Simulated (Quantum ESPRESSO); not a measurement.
# Neighbours in HfW₂, shell by shell

HfW₂ (space group Fd3̄m, No. 227), with a = 7.594 Å. Cell and atoms were relaxed with PBE in Quantum ESPRESSO.

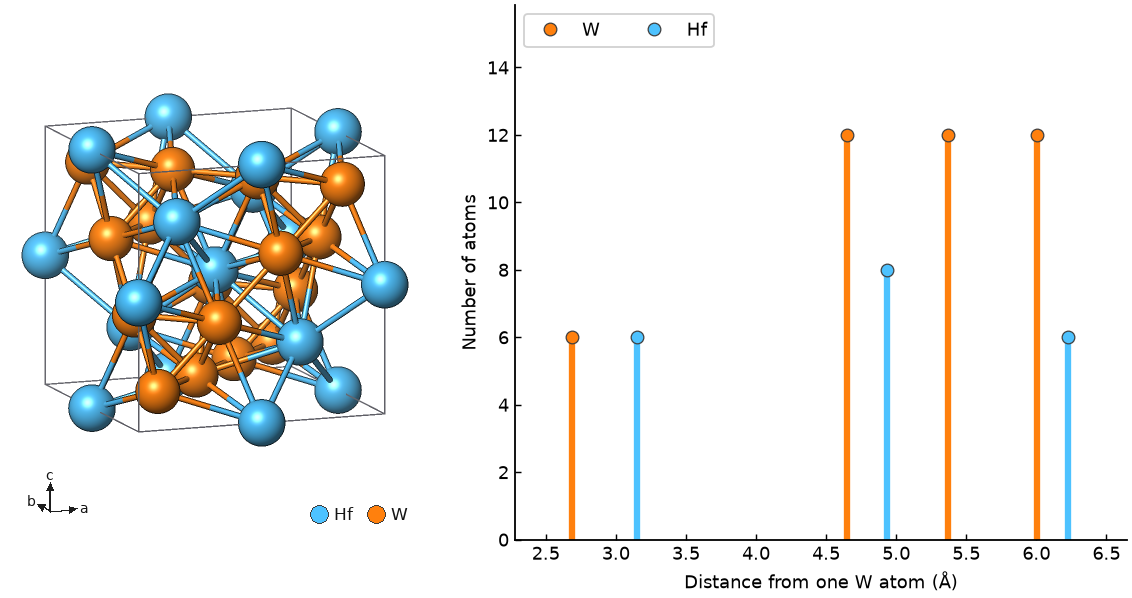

Counting outward from one W, the atoms come in shells: 6 W at 2.68 Å, 6 Hf at 3.15 Å, 12 W at 4.65 Å and 8 Hf at 4.93 Å. A pair distribution function has its peaks at these distances, each broadened by the atoms' motion. The nearest atoms are W themselves.

| distance (Å) | element | atoms |
| --- | --- | --- |
| 2.685 | W | 6 |
| 3.148 | Hf | 6 |
| 4.650 | W | 12 |
| 4.932 | Hf | 8 |
| 5.370 | W | 12 |
| 6.004 | W | 12 |
| 6.225 | Hf | 6 |

Measured cost: 3 min on 4 MPI ranks of Arm Neoverse V2, shared host (Quantum ESPRESSO's pw.x, cell relaxation, PBE, HfW2, 6 atoms, k-mesh 8×8×8, cutoff 544.2 eV).

[This study's Quantum ESPRESSO runs used version 7.5.]
